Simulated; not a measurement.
**Cost against accuracy in the optics of K2S**

How far do the settings move the optical read-outs of K2S?

Method: DFT, PBE, plane-wave PAW, default files, scalar-relativistic, independent-particle optical response without local fields.

In doubt: masses and optical values from hybrid runs of this build are listed as unsure, which bears on optical spectra.

## (1) Starting point

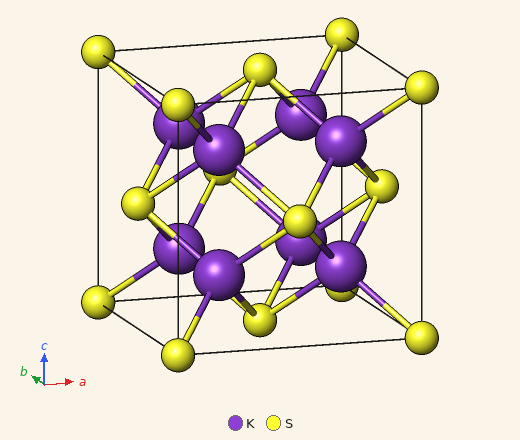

The starting structure, seen slightly off an axis (potassium purple, sulfur yellow). This picture shows the conventional cell, with its axes. Some periodic images of atoms are drawn too.

Coordinates:

```cif
data_structure
_symmetry_space_group_name_H-M 'P 1'
_symmetry_Int_Tables_number 1
_cell_length_a 5.2262
_cell_length_b 5.2262
_cell_length_c 5.2262
_cell_angle_alpha 60.000
_cell_angle_beta 60.000
_cell_angle_gamma 60.000
_cell_volume 100.94
loop_
_atom_site_label
_atom_site_type_symbol
_atom_site_fract_x
_atom_site_fract_y
_atom_site_fract_z
_atom_site_occupancy
K1 K 0.75000 0.75000 0.75000 1
K2 K 0.25000 0.25000 0.25000 1
S3 S 0.00000 0.00000 0.00000 1
```

## (2) Spectrum

With the density converged, the vertical transitions are summed over the zone.

Contents of input.yaml:

```yaml
crystal:
  lattice:
    - [0.0, 3.6955, 3.6955]
    - [3.6955, 0.0, 3.6955]
    - [3.6955, 3.6955, 0.0]
  atoms:
    - { symbol: K, position: [0.75, 0.75, 0.75] }
    - { symbol: K, position: [0.25, 0.25, 0.25] }
    - { symbol: S, position: [0.0, 0.0, 0.0] }
kpoints:
  mp_grid: { grid: [5, 5, 5] }
scf:
  occupations: { method: fixed }
hamiltonian:
  xc: pbe
  pseudopotentials: { kind: paw }
output:
  optics:
    e_range: [0, 20]
    de: 0.05
    sigma: 0.1
    nscf_kmesh: { grid: [6, 6, 6] }
    bands: { spectra_wanted_up_to: 20 }
```

Started as:

```console
dft run input.yaml --threads 4 --pin off --max-ram 8192MiB --backend cpu --events-out ev --progress --plain --runs-dir out
```

Numbers of over 12 decimals in the logs are rounded to 6 here.

Output:

```text
[...]
Crystal: 3 atoms, lattice volume = 100.937 Å³
Basis set: ecut = 420 eV, 1989 PW (Γ)
Bands: 16, of which v1, the nominal top of the filled ones, is band 12 counted from 1 (11 counted from 0)
[...]
Space group: Fm-3m (ITA 225), of the structure as read, at distance tolerance 4.7e-5 Å
k-points: 10 of 125
[...]
preconditioner: auto → none  [insulator: Δε(μ)=2.423 eV  Ē_g=14.048 eV  n_scr=14 (ndim 8)  ℏωp=16.5 eV  f_vac=0.137  ε∞_Penn≈2.4]
[...]
SCF 1 converged in 8 iterations: F = -3980.854371 eV  dr2 = 9.26e-12
[...]
SCF converged after 8 iterations
Free energy (F): -3980.854371 eV
[...]
Fermi energy:    2.640770 eV
[...]
(head of the table of spectra)
# eps_inf(xx yy zz) = 3.503607 3.503607 3.503607
# eps_inf_bands = all
# eps_inf_summed_bands(xx yy zz) = 3.495270 3.495270 3.495270
# eps_inf_completed(xx yy zz) = 3.503607 3.503607 3.503607
# k_sum = mesh_cells
# eps2_relative_error = 0.0038
# eps_inf_relative_error = 0.0039
# f_sum_n_eff(xx yy zz) = 18.250273 18.250273 18.250273 of n_electrons = 24.000000
# f_sum_n_eff_momentum_only(xx yy zz) = 20.927390 20.927390 20.927390
# n_bands = 57
# n_bands_set_by = photon_energy
# valid_up_to_ev = 27.429157
# evaluated_top_ev = 59.600000
# all_electron_strengths = true
# band_completion = completed
# lanczos_steps = 5
# wanted_up_to_ev = 20.000000
# change_inside_cells = 0.0000 (estimated)
```

It took 11 s on 4 threads of Intel Xeon Platinum 8259CL at 2.50GHz (Skylake/Cascade Lake), shared host; peak memory 0.76 GiB.

Read-outs, printed or worked out from the files:

* electronic dielectric constant ε∞, mean over x, y and z (by symmetry where fewer were run): 3.504
* absorption onset, first axis (α over 10⁴ cm⁻¹, or the direct gap if that lies higher): 2.598 eV
* main peak of Im epsilon, first axis: 5.507 eV
* centre of weight of the strongest loss peak in the window: 9.773 eV
* photocurrent from vertical transitions in a film 500 nm thick on a perfect mirror (two passes), AM1.5G, no front reflection, all carriers collected: 4.903 mA/cm²
* least direct gap on the mesh: 2.598 eV
* bands summed: 57
* spectra valid up to: 27.43 eV
* program's estimate of the k-sum error in Im epsilon: 0.38 %
* electrons in the f-sum: 18.25

The Im ε, any direction has structure finer than the step of the table below, so its rows give means over 1 eV, whole bins alone (the curve runs from 0 to 20 eV). Peaks (eV: height): 4.3: 5.76, 5.5: 7.32, 8.6: 4.37, 11.9: 1.52, 18.1: 2.13.

Table of Im ε, any direction by photon energy; means over each step:

```
photon energy (eV)  Im ε, any direction
                 1                    0
                 2               8.8e-4
                 3                0.912
                 4                 3.48
                 5                 1.80
                 6                 4.78
                 7                 1.68
                 8                 2.79
                 9                 1.85
                10                0.474
                11                0.461
                12                 1.16
                13                0.863
                14                0.391
                15                0.247
                16                0.194
                17                0.383
                18                 1.19
                19                 1.11
```

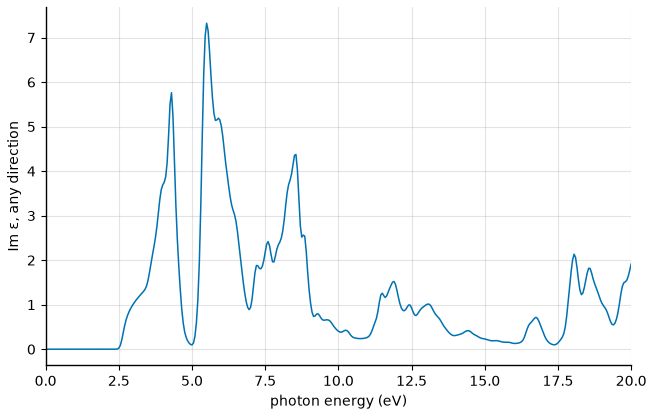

Im ε, any direction against photon energy.

## (3) Base functional on a coarse mesh, 5×5×5

A hybrid is affordable only on a coarse mesh and without interpolation, so the base functional is run as a yardstick in that way too.

input.yaml, the sections that differ from step 2:

```yaml
kpoints:
  mp_grid: { grid: [4, 4, 4] }
scf:
  occupations: { method: fixed }
  n_extra_bands: 14
output:
  optics:
    e_range: [0, 12]
    de: 0.05
    sigma: 0.2
    nscf_kmesh: { grid: [5, 5, 5] }
    kdotp_interpolation: "off"
    bands: scf
# crystal, hamiltonian: as in step 2
```

Output:

```text
[...]
Crystal: 3 atoms, lattice volume = 100.937 Å³
Basis set: ecut = 420 eV, 1989 PW (Γ)
Bands: 26, of which v1, the nominal top of the filled ones, is band 12 counted from 1 (11 counted from 0)
[...]
k-points: 8 of 64
[...]
SCF 1 converged in 8 iterations: F = -3980.854094 eV  dr2 = 1.73e-12
[...]
SCF converged after 8 iterations
Free energy (F): -3980.854094 eV
[...]
Fermi energy:    2.651152 eV
[...]
(head of the table of spectra)
# eps_inf(xx yy zz) = 3.347051 3.347051 3.347051
# eps_inf_bands = summed_by_request
# eps_inf_summed_bands(xx yy zz) = 3.347051 3.347051 3.347051
# k_sum = mesh_points (output.optics.kdotp_interpolation: off)
# eps_inf_relative_error = 0.0136
# f_sum_n_eff(xx yy zz) = 14.293150 14.293150 14.293150 of n_electrons = 24.000000
# f_sum_n_eff_momentum_only(xx yy zz) = 15.908278 15.908278 15.908278
# n_bands = 26
# valid_up_to_ev = 10.560025
# loss_band_truncation_warned_of = loss_summed_bands_xx loss_summed_bands_yy loss_summed_bands_zz
# evaluated_top_ev = 42.150000
# all_electron_strengths = true
```

It took 2 s on 4 threads; peak memory 0.34 GiB.

Numbers from this step:

| Item | Value |
| --- | --- |
| electronic dielectric constant ε∞, mean over x, y and z (by symmetry where fewer were run) | 3.347 |
| bands summed | 26 |
| spectra valid up to | 10.56 eV |
| electrons in the f-sum | 14.29 |

The sum runs over mesh points 0.29 Å⁻¹ apart with no interpolation, so peaks are partly noise of the mesh and static values carry its error.

The runs together. Im ε against photon energy; read off at these points:

```
photon energy (eV)  base run  base functional on a coarse mesh, 5×5×5
               2.0         0                                   8.1e-5
               3.0      1.02                                    0.227
               4.0      3.69                                     3.93
               4.2      4.80                                     4.95
               4.3      5.76                                     4.70
               5.0    0.0968                                    0.158
               5.5      7.32                                     6.33
               5.6      6.68                                     6.20
               6.0      5.02                                     4.69
               7.0     0.936                                     1.91
               8.0      2.41                                     1.97
               8.6      4.03                                     4.03
               9.0      1.33                                     1.31
              10.0     0.404                                    0.437
              11.0     0.269                                        -
              12.0      1.32                                        -
              13.0     0.998                                        -
              14.0     0.308                                        -
              15.0     0.229                                        -
              16.0     0.130                                        -
              17.0     0.365                                        -
              18.0      2.01                                        -
              18.6      1.81                                        -
              19.0      1.03                                        -
              20.0      1.91                                        -
```

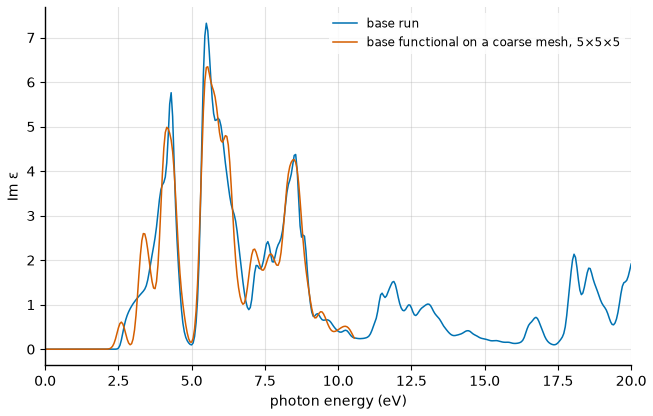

Im ε, plotted against photon energy.

ε∞ goes from 3.50 to 3.35 and the least direct gap stays at 2.60 eV, in 19 % of the base run's time. The lines are 0.2 eV wide here and 0.1 eV there, which moves peaks by itself. This run lacks the estimate for the higher bands; the summed bands alone gave 3.50 in the other.

## (4) Hybrid HSE06

A hybrid functional mixes in exact exchange, which opens the gap towards quasiparticle values at a higher cost.

This step: DFT, HSE06, plane-wave PAW, default files, scalar-relativistic, independent-particle optical response without local fields.

Edit input.yaml of step 3 so:

```diff
@@ -15,3 +15,3 @@
 hamiltonian:
-  xc: pbe
+  xc: hse06
   pseudopotentials: { kind: paw }
@@ -23,3 +23,2 @@
     nscf_kmesh: { grid: [5, 5, 5] }
-    kdotp_interpolation: "off"
     bands: scf
```

Output:

```text
[...]
Crystal: 3 atoms, lattice volume = 100.937 Å³
Basis set: ecut = 420 eV, 1989 PW (Γ)
Bands: 26, of which v1, the nominal top of the filled ones, is band 12 counted from 1 (11 counted from 0)
[...]
k-points: 8 of 64
[...]
SCF 3 converged in 5 iterations: F = -3983.280390 eV  dr2 = 6.34e-12
[...]
SCF 4 converged in 2 iterations: F = -3983.280390 eV  dr2 = 3.74e-12
[...]
Free energy (F): -3983.280390 eV
[...]
Fermi energy:    1.960134 eV
[...]
(head of the table of spectra)
# eps_inf(xx yy zz) = 2.817173 2.817173 2.817173
# eps_inf_bands = summed_by_request
# eps_inf_summed_bands(xx yy zz) = 2.817173 2.817173 2.817173
# k_sum = mesh_points (a hybrid's exchange is known at the k-points alone)
# f_sum_n_eff(xx yy zz) = 15.586413 15.586413 15.586413 of n_electrons = 24.000000
# f_sum_n_eff_momentum_only(xx yy zz) = 13.648649 13.648649 13.648649
# n_bands = 26
# valid_up_to_ev = 9.227641
[...]
# evaluated_top_ev = 46.150000
# all_electron_strengths = true
```

Wall time 3.1 min (4 threads); peak memory 1.2 GiB; 11 min of CPU time.

Read-outs, printed or worked out from the files:

| Property | Result |
| --- | --- |
| electronic dielectric constant ε∞, mean over x, y and z (by symmetry where fewer were run) | 2.817 |
| least direct gap on the mesh | 3.519 eV |
| spectra valid up to | 9.228 eV |
| electrons in the f-sum | 15.59 |

The sum runs over mesh points 0.29 Å⁻¹ apart with no interpolation, so peaks are partly noise of the mesh and static values carry its error.

The runs together. Im ε against photon energy; read off at these points:

```
photon energy (eV)  yardstick  hybrid HSE06
              2.00     8.1e-5             0
              2.50      0.480             0
              2.60      0.609             0
              3.00      0.227        5.1e-4
              3.35       2.60         0.211
              3.50       2.24         0.427
              4.00       3.93         0.438
              4.15       4.98          1.49
              4.50       2.82          1.60
              5.00      0.158          3.82
              5.10      0.459          4.20
              5.50       6.33          2.10
              6.00       4.69        0.0571
              6.50       2.02          4.50
              6.65       1.19          5.52
              7.00       1.91          4.95
              7.50       1.83          3.93
              8.00       1.97         0.951
              8.50       4.26          1.67
              9.00       1.31          1.92
              9.50      0.794             -
             10.00      0.437             -
             10.50      0.313             -
```

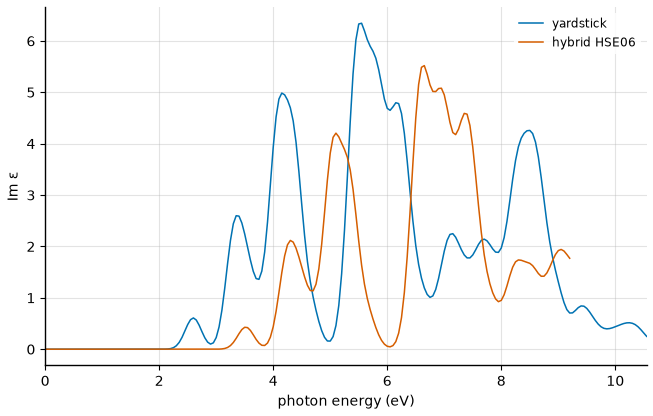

Im ε, plotted against photon energy.

Against “base functional on a coarse mesh, 5×5×5”: ε∞ goes from 3.35 to 2.82 and the least direct gap goes from 2.60 to 3.52 eV, at 92 times that run's time.

## (5) Functional LDA

The cell stays as it is, so only the potential changes with the functional.

This step: DFT, LDA, plane-wave PAW, default files, scalar-relativistic, independent-particle optical response without local fields.

Contents of input.yaml:

```yaml
crystal:
  lattice:
    - [0.0, 3.6955, 3.6955]
    - [3.6955, 0.0, 3.6955]
    - [3.6955, 3.6955, 0.0]
  atoms:
    - { symbol: K, position: [0.75, 0.75, 0.75] }
    - { symbol: K, position: [0.25, 0.25, 0.25] }
    - { symbol: S, position: [0.0, 0.0, 0.0] }
kpoints:
  mp_grid: { grid: [5, 5, 5] }
scf:
  occupations: { method: fixed }
hamiltonian:
  xc: lda
  pseudopotentials: { kind: paw }
output:
  optics:
    e_range: [0, 20]
    de: 0.05
    sigma: 0.1
    nscf_kmesh: { grid: [6, 6, 6] }
    bands: { spectra_wanted_up_to: 20 }
```

Output:

```text
[...]
Crystal: 3 atoms, lattice volume = 100.937 Å³
Basis set: ecut = 420 eV, 1989 PW (Γ)
Bands: 16, of which v1, the nominal top of the filled ones, is band 12 counted from 1 (11 counted from 0)
[...]
k-points: 10 of 125
[...]
SCF 1 converged in 8 iterations: F = -3865.400254 eV  dr2 = 2.38e-12
[...]
SCF converged after 8 iterations
Free energy (F): -3865.400254 eV
[...]
Fermi energy:    2.335527 eV
[...]
(head of the table of spectra)
# eps_inf(xx yy zz) = 3.730974 3.730974 3.730974
# eps_inf_bands = all
# eps_inf_summed_bands(xx yy zz) = 3.722717 3.722717 3.722717
# eps_inf_completed(xx yy zz) = 3.730974 3.730974 3.730974
# k_sum = mesh_cells
# eps2_relative_error = 0.0032
# eps_inf_relative_error = 0.0038
# f_sum_n_eff(xx yy zz) = 18.216779 18.216779 18.216779 of n_electrons = 24.000000
# f_sum_n_eff_momentum_only(xx yy zz) = 21.036555 21.036555 21.036555
# n_bands = 58
# n_bands_set_by = photon_energy
# valid_up_to_ev = 27.212350
# evaluated_top_ev = 59.550000
# all_electron_strengths = true
# band_completion = completed
# lanczos_steps = 5
# wanted_up_to_ev = 20.000000
# change_inside_cells = 0.0000 (estimated)
```

Wall time 6.2 s (4 threads); peak memory 0.79 GiB.

Read-outs, printed or worked out from the files:

```
electronic dielectric constant ε∞, mean over x, y and z (by symmetry where fewer were run)                                                          : 3.731
absorption onset, first axis (α over 10⁴ cm⁻¹, or the direct gap if that lies higher)                                                               : 2.332 eV
main peak of Im epsilon, first axis                                                                                                                 : 5.263 eV
centre of weight of the strongest loss peak in the window                                                                                           : 9.665 eV
photocurrent from vertical transitions in a film 500 nm thick on a perfect mirror (two passes), AM1.5G, no front reflection, all carriers collected : 8.220 mA/cm²
least direct gap on the mesh                                                                                                                        : 2.332 eV
bands summed                                                                                                                                        : 58
spectra valid up to                                                                                                                                 : 27.21 eV
program's estimate of the k-sum error in Im epsilon                                                                                                 : 0.32 %
electrons in the f-sum                                                                                                                              : 18.22
```

The Im ε has structure finer than the step of the table below, so its rows give means over 1 eV, whole bins alone (the curve runs from 0 to 20 eV). Peaks (eV: height): base run 4.3: 5.76, 5.5: 7.32, 8.6: 4.37, 11.9: 1.52, 18.1: 2.13; functional LDA 4.1: 5.89, 5.2: 7.62, 8.4: 4.29, 11.8: 1.41, 17.7: 2.06, 19.7: 1.92.

The runs together. Im ε against photon energy; means over each step:

```
photon energy (eV)  base run  functional LDA
                 1         0               0
                 2    8.8e-4          0.0976
                 3     0.912            1.44
                 4      3.48            3.61
                 5      1.80            3.11
                 6      4.78            4.01
                 7      1.68            1.60
                 8      2.79            3.01
                 9      1.85            1.39
                10     0.474           0.439
                11     0.461           0.529
                12      1.16            1.10
                13     0.863           0.812
                14     0.391           0.385
                15     0.247           0.252
                16     0.194           0.385
                17     0.383           0.342
                18      1.19            1.63
                19      1.11           0.982
```

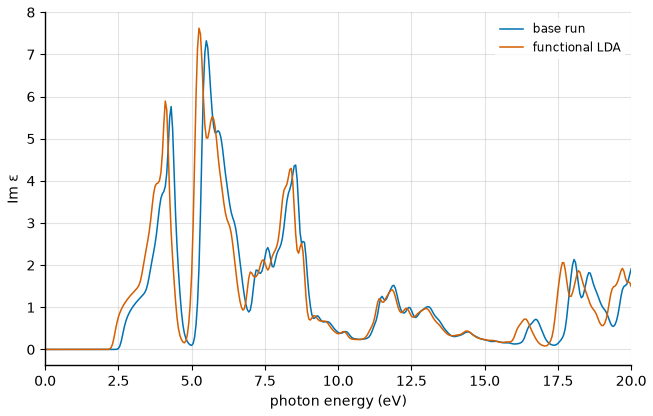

Im ε, plotted against photon energy.

ε∞ goes from 3.50 to 3.73, the least direct gap goes from 2.60 to 2.33 eV, the onset goes from 2.60 to 2.33 eV and the main peak goes from 5.51 to 5.26 eV, in 58 % of the base run's time.

## (6) The ladder

Times are for 4 threads of Intel Xeon Platinum 8259CL at 2.50GHz (Skylake/Cascade Lake), shared host. Results by setting:

```
no.                                                        run  electronic dielectric constant ε∞, mean over x, y and z (by symmetry where fewer were run)  least direct gap on the mesh (eV)     time  memory (GiB)
  1                                                   spectrum                                                                                       3.504                              2.598     11 s          0.76
  2  base functional on a coarse mesh, 5×5×5 (k not converged)                                                                                       3.347                              2.598      2 s          0.34
  3                             hybrid HSE06 (k not converged)                                                                                       2.817                              3.519  3.1 min           1.2
  4                                             functional LDA                                                                                       3.731                              2.332    6.2 s          0.79
```

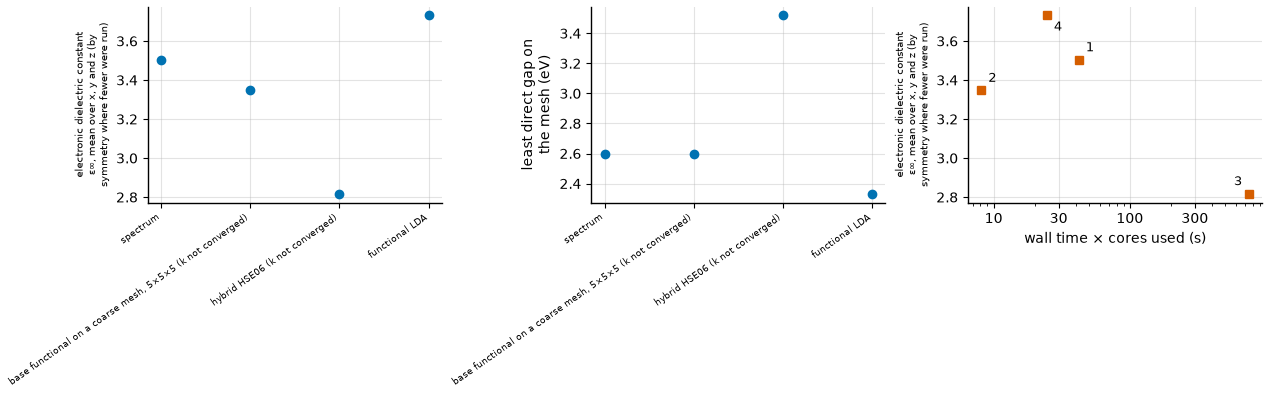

The series as plots; the last panel sets the first result against cost, with the runs numbered as in the table.

## (7) Summary of results

```json
{
  "electronic dielectric constant ε∞, mean over x, y and z (by symmetry where fewer were run) (independent particles)": "3.50",
  "absorption onset, first axis (α over 10⁴ cm⁻¹, or the direct gap if that lies higher)": "2.60 eV",
  "main peak of Im epsilon, first axis": "5.51 eV",
  "centre of weight of the strongest loss peak in the window, first axis": "9.77 eV",
  "photocurrent from vertical transitions in a film 500 nm thick on a perfect mirror (two passes), AM1.5G, no front reflection, all carriers collected": "4.90 mA/cm²"
}
```

What this shows: ε∞ moves most in “hybrid HSE06, against base functional on a coarse mesh, 5×5×5” (-16 %) and “functional LDA” (+6 %). Absorption passes 10⁴ cm⁻¹ from the direct gap on, 2.60 eV, inside the visible range. Across the runs of step 6 the electronic dielectric constant ε∞, mean over x, y and z (by symmetry where fewer were run) runs from 2.82 (hybrid HSE06 (k not converged)) to 3.73 (functional LDA), while the wall time spans a factor of 92. Excitons and phonon-assisted transitions are missing, and so are local fields; PBE gaps are as a rule too small, which pulls the onset down and ε∞ up. In the base run ε includes the program's bounded estimate of what the bands above those summed add.

[Logs are printed without paths, hosts, clocks, repeated set-up lines and the standing remarks that a program may print on its own settings, such as how far it seeks lower states.]

[Hosts, paths, dates, database ids (printed as entryN), source tags and the programs' standing remarks are cut or masked in the printed files.]
